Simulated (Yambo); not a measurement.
# Excitons in the absorption of CaF₂

Fluorite (CaF₂), cubic, space group Fm3̄m (No. 225), with a = 5.462 Å. Yambo solved the Bethe–Salpeter equation on PBE bands, whose empty ones were raised by 2.99 eV, with 3 filled and 4 empty bands. The dashed curve leaves the interaction of electron and hole out. All lines were widened by a Gaussian of 0.42 eV.

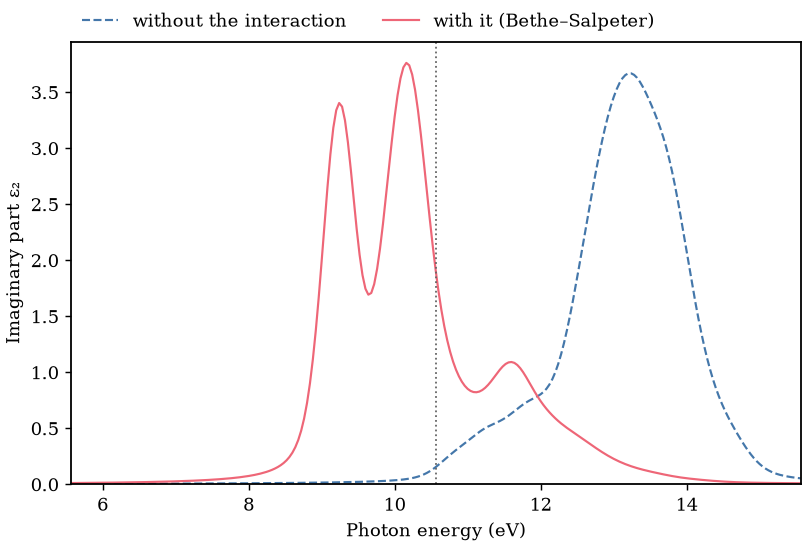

The dotted line marks the smallest vertical gap on the mesh, 10.57 eV. The run's lowest bright exciton lies at 9.23 eV, 1.34 eV below that gap: an electron and a hole bound to each other. The interaction adds strength to the first part of the spectrum.

On a mesh of 12 × 12 × 12 k-points a binding energy isn't settled, but the trend is clear. All energies rest on the gap that was put in, which can be off by over 1 eV. Only the bands nearest the gap take part, so both curves lack strength, most of all at high energy.

Values given without a source come from calculations.

Measured cost: 9.6 min on 4 MPI ranks of Arm Neoverse V1, shared host (Yambo, BSE, from stored screening, PBE, CaF2, 3 atoms, k-mesh 12×12×12, cutoff 72 Ry, 4 empty bands). The earlier runs whose files it reads are not counted.
